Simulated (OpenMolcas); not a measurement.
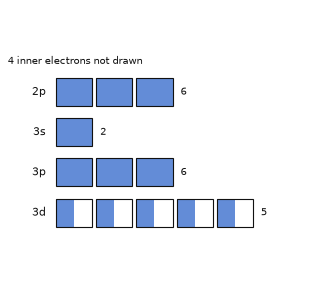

The outer shells of the leading configuration of the lowest level: a box for each of the 2l + 1 orbitals, shaded by the share of the shell that is filled, with the electron count at the right.

Multiconfigurational calculation: Fe³⁺ (part 1 of 2)

System: Fe³⁺, among 4 point charges of −1.25 e at 1.7 Å, square (D4h), whose field is part of the energies.
Method: state-averaged CASSCF, active space 5 electrons in the shell 3d, basis ANO-RCC-VDZP, DKH2 scalar Hamiltonian, spin-orbit coupling by RASSI with atomic mean-field integrals (OpenMolcas).

**Log (extracts)**
```
--- SEWARD ---
Basis set label: FE.ANO-RCC...5S4P2D1F.

      Electronic valence basis set:
      ------------------
      Associated Effective Charge  26.000000 au
      Associated Actual Charge     26.000000 au
      Nuclear Model: Point charge

      Shell  nPrim  nBasis  Cartesian Spherical Contaminant
         s      21       5        X
         p      15       4        X
         d      10       2                 X
         f       6       1                 X
                  Relativistic Douglas-Kroll-Hess integrals:
                    - DKH order of Hamiltonian: 2
                    - DKH order of Properties : 0
                  Atomic mean-field integrals
--- RASSCF ---
Wave function specifications:
      -----------------------------

      Number of closed shell electrons          18
      Number of electrons in active shells       5
      Max number of holes in RAS1 space          0
      Max nr of electrons in RAS3 space          0
      Number of inactive orbitals                9
      Number of active orbitals                  5
      Number of secondary orbitals              20
      Spin quantum number                      2.5
      State symmetry                             1
Orbital specifications:
      -----------------------

      Symmetry species                           1   2
                                                ag  au
      Frozen orbitals                            0   0
      Inactive orbitals                          3   6
      Active orbitals                            5   0
      RAS1 orbitals                              0   0
      RAS2 orbitals                              5   0
      RAS3 orbitals                              0   0
      Secondary orbitals                         7  13
      Deleted orbitals                           0   0
      Number of basis functions                 15  19
      Number of CSFs                             1
      Number of root(s) required                 1
      Iter CI   SX   CI       RASSCF       Energy    max ROT     max BLB   max BLB  Level Ln srch  Step   QN
          iter iter root      energy       change     param      element    value   shift minimum  type update
 Nr of preliminary CI iterations:   1
      Total energies have been shifted. Add                -1000.00 au
        1   1    7    1  -273.87285713    0.00E+00  -2.06E-01*   8  15 1  4.14E-01*  0.00   0.00    SX    NO
        2   1    7    1  -274.11905016   -2.46E-01* -6.87E-02    6  12 2  2.87E-01*  0.21   0.00    SX    NO
        3   1    6    1  -274.14851688   -2.95E-02* -4.08E-02    4  10 2 -9.56E-02*  0.03   0.00    SX    NO
        4   1    6    1  -274.15383956   -5.32E-03* -2.51E-02    6  12 2  6.53E-02*  0.13   0.00    SX    NO
        5   1    6    1  -274.15614972   -2.31E-03* -8.93E-03    5  11 2 -3.79E-02*  0.07   0.63    QN   YES
        6   1    6    1  -274.15736788   -1.22E-03* -7.44E-04    4  10 2 -1.15E-03*  0.09   1.02    QN   YES
        7   1    5    1  -274.15736877   -8.89E-07* -3.72E-04    6  10 1  2.78E-04*  0.09   0.76    QN   YES
        8   1    4    1  -274.15736892   -1.50E-07*  2.97E-05    6  12 2  4.01E-05   0.09   0.93    QN   YES
        9   1    3    1  -274.15736893   -1.97E-09   1.12E-06    5  11 2 -5.74E-06   0.09   0.95    QN   YES
      Convergence after  9 iterations
       10   1    3    1  -274.15736893   -1.59E-11   1.12E-06    3   6 1 -3.15E-07   0.09   0.95    QN   YES
      Natural orbitals and occupation numbers for root  1
      sym 1:   1.000000   1.000000   1.000000   1.000000   1.000000
::    RASSCF root number  1 Total energy:  -1274.15736893
--- RASSCF ---
Wave function specifications:
      -----------------------------

      Number of closed shell electrons          18
      Number of electrons in active shells       5
      Max number of holes in RAS1 space          0
      Max nr of electrons in RAS3 space          0
      Number of inactive orbitals                9
      Number of active orbitals                  5
      Number of secondary orbitals              20
      Spin quantum number                      1.5
      State symmetry                             1
Orbital specifications:
      -----------------------

      Symmetry species                           1   2
                                                ag  au
      Frozen orbitals                            0   0
      Inactive orbitals                          3   6
      Active orbitals                            5   0
      RAS1 orbitals                              0   0
      RAS2 orbitals                              5   0
      RAS3 orbitals                              0   0
      Secondary orbitals                         7  13
      Deleted orbitals                           0   0
      Number of basis functions                 15  19
      Number of CSFs                            24
      Number of root(s) required                24
      Iter CI   SX   CI       RASSCF       Energy    max ROT     max BLB   max BLB  Level Ln srch  Step   QN
          iter iter root      energy       change     param      element    value   shift minimum  type update
 Nr of preliminary CI iterations:   1
      Total energies have been shifted. Add                -1000.00 au
        1   1    6    0  -273.94151480    0.00E+00   1.75E-02    4  11 1 -2.43E-02*  0.07   0.00    SX    NO
        2   1    6    0  -273.94269732   -1.18E-03* -7.96E-03    6  10 2 -2.53E-02*  0.04   0.00    SX    NO
        3   1    6    0  -273.94292022   -2.23E-04* -5.82E-03    6  10 2  1.27E-02*  0.06   0.00    SX    NO
        4   1    6    0  -273.94301317   -9.30E-05* -3.69E-03    4  12 2 -8.80E-03*  0.05   0.00    SX    NO
        5   1    6    0  -273.94305123   -3.81E-05* -1.54E-03    4  12 2  5.66E-03*  0.06   0.60    QN   YES
        6   1    4    0  -273.94308036   -2.91E-05*  5.60E-05    5  11 2  5.06E-05   0.05   1.01    QN   YES
        7   1    4    0  -273.94308037   -4.11E-09  -2.20E-05    6  10 1 -1.51E-05   0.05   0.80    QN   YES
      Convergence after  7 iterations
        8   1    4    0  -273.94308037   -4.83E-10  -2.20E-05    6  10 2 -2.17E-06   0.05   0.80    QN   YES
      Natural orbitals and occupation numbers for root  1
      sym 1:   1.000000   1.000000   1.607807   1.000000   0.392193
      Natural orbitals and occupation numbers for root  2
      sym 1:   1.660652   1.048148   0.924353   1.027935   0.338912
      Natural orbitals and occupation numbers for root  3
      sym 1:   0.924353   1.660652   1.048148   1.027935   0.338912
::    RASSCF root number  1 Total energy:  -1274.00600356
::    RASSCF root number  2 Total energy:  -1274.00563967
::    RASSCF root number  3 Total energy:  -1274.00563967
::    RASSCF root number  4 Total energy:  -1273.99764010
::    RASSCF root number  5 Total energy:  -1273.99442382
::    RASSCF root number  6 Total energy:  -1273.99387464
::    RASSCF root number  7 Total energy:  -1273.99387464
::    RASSCF root number  8 Total energy:  -1273.99030750
::    RASSCF root number  9 Total energy:  -1273.98555843
::    RASSCF root number 10 Total energy:  -1273.98210375
::    RASSCF root number 11 Total energy:  -1273.98210375
::    RASSCF root number 12 Total energy:  -1273.96387719
::    RASSCF root number 13 Total energy:  -1273.95998256
::    RASSCF root number 14 Total energy:  -1273.95137676
::    RASSCF root number 15 Total energy:  -1273.94458798
::    RASSCF root number 16 Total energy:  -1273.93472181
::    RASSCF root number 17 Total energy:  -1273.93472181
::    RASSCF root number 18 Total energy:  -1273.87448860
::    RASSCF root number 19 Total energy:  -1273.86626968
::    RASSCF root number 20 Total energy:  -1273.86626968
::    RASSCF root number 21 Total energy:  -1273.85831635
::    RASSCF root number 22 Total energy:  -1273.85106216
::    RASSCF root number 23 Total energy:  -1273.85106216
::    RASSCF root number 24 Total energy:  -1273.84002255
--- RASSCF ---
Wave function specifications:
      -----------------------------

      Number of closed shell electrons          18
      Number of electrons in active shells       5
      Max number of holes in RAS1 space          0
      Max nr of electrons in RAS3 space          0
      Number of inactive orbitals                9
      Number of active orbitals                  5
      Number of secondary orbitals              20
      Spin quantum number                      0.5
      State symmetry                             1
Orbital specifications:
      -----------------------

      Symmetry species                           1   2
                                                ag  au
      Frozen orbitals                            0   0
      Inactive orbitals                          3   6
      Active orbitals                            5   0
      RAS1 orbitals                              0   0
      RAS2 orbitals                              5   0
      RAS3 orbitals                              0   0
      Secondary orbitals                         7  13
      Deleted orbitals                           0   0
      Number of basis functions                 15  19
      Number of CSFs                            75
      Number of root(s) required                75
      Iter CI   SX   CI       RASSCF       Energy    max ROT     max BLB   max BLB  Level Ln srch  Step   QN
          iter iter root      energy       change     param      element    value   shift minimum  type update
 Nr of preliminary CI iterations:   1
      Total energies have been shifted. Add                -1000.00 au
        1   1    7    0  -273.81545105    0.00E+00   9.35E-03    8  15 1 -1.47E-02*  0.04   0.00    SX    NO
        2   1    6    0  -273.81586597   -4.15E-04* -3.91E-03    6  10 2 -1.57E-02*  0.02   0.00    SX    NO
        3   1    6    0  -273.81595080   -8.48E-05* -2.89E-03    5  11 2  8.42E-03*  0.04   0.00    SX    NO
        4   1    6    0  -273.81598890   -3.81E-05* -1.92E-03    4  12 2 -6.00E-03*  0.03   0.00    SX    NO
        5   1    6    0  -273.81600594   -1.70E-05* -7.76E-04    4  12 2  4.03E-03*  0.03   0.59    LS   YES
        6   1    4    0  -273.81602081   -1.49E-05* -4.24E-05    6  10 2 -2.27E-05   0.03   1.00    QN   YES
        7   1    4    0  -273.81602081   -2.56E-09  -1.48E-05    6  10 1  1.04E-05   0.03   0.76    QN   YES
      Convergence after  7 iterations
        8   1    4    0  -273.81602081   -4.60E-10  -1.48E-05    5  11 2 -1.39E-06   0.03   0.76    QN   YES
      Natural orbitals and occupation numbers for root  1
      sym 1:   1.424698   1.094709   1.424698   0.694752   0.361143
      Natural orbitals and occupation numbers for root  2
      sym 1:   1.514917   1.091991   1.097906   0.939495   0.355691
      Natural orbitals and occupation numbers for root  3
      sym 1:   1.091991   1.097906   1.514917   0.355691   0.939495
::    RASSCF root number  1 Total energy:  -1273.93097943
::    RASSCF root number  2 Total energy:  -1273.93034298
::    RASSCF root number  3 Total energy:  -1273.93034298
::    RASSCF root number  4 Total energy:  -1273.92828348
::    RASSCF root number  5 Total energy:  -1273.92761960
::    RASSCF root number  6 Total energy:  -1273.92460477
::    RASSCF root number  7 Total energy:  -1273.92460477
::    RASSCF root number  8 Total energy:  -1273.92393232
::    RASSCF root number  9 Total energy:  -1273.92259420
::    RASSCF root number 10 Total energy:  -1273.92091127
::    RASSCF root number 11 Total energy:  -1273.92091127
::    RASSCF root number 12 Total energy:  -1273.92037760
::    RASSCF root number 13 Total energy:  -1273.91948500
::    RASSCF root number 14 Total energy:  -1273.90523125
::    RASSCF root number 15 Total energy:  -1273.90293896
::    RASSCF root number 16 Total energy:  -1273.90293896
::    RASSCF root number 17 Total energy:  -1273.90065536
::    RASSCF root number 18 Total energy:  -1273.89705083
::    RASSCF root number 19 Total energy:  -1273.89620308
::    RASSCF root number 20 Total energy:  -1273.89620308
::    RASSCF root number 21 Total energy:  -1273.89521518
::    RASSCF root number 22 Total energy:  -1273.89295137
::    RASSCF root number 23 Total energy:  -1273.89295137
::    RASSCF root number 24 Total energy:  -1273.88928122
::    RASSCF root number 25 Total energy:  -1273.88707408
::    RASSCF root number 26 Total energy:  -1273.88441482
::    RASSCF root number 27 Total energy:  -1273.88290134
::    RASSCF root number 28 Total energy:  -1273.88011241
::    RASSCF root number 29 Total energy:  -1273.88011241
::    RASSCF root number 30 Total energy:  -1273.87590209
```

(Continued in part 2.) Outcome of the run: converged.

The OpenMolcas run behind this took 20 s of wall time on one thread (processor not recorded). Launch command: `OMP_NUM_THREADS=1 MOLCAS_MEM=1689 MOLCAS_PROJECT=a pymolcas a.inp > a.log`.
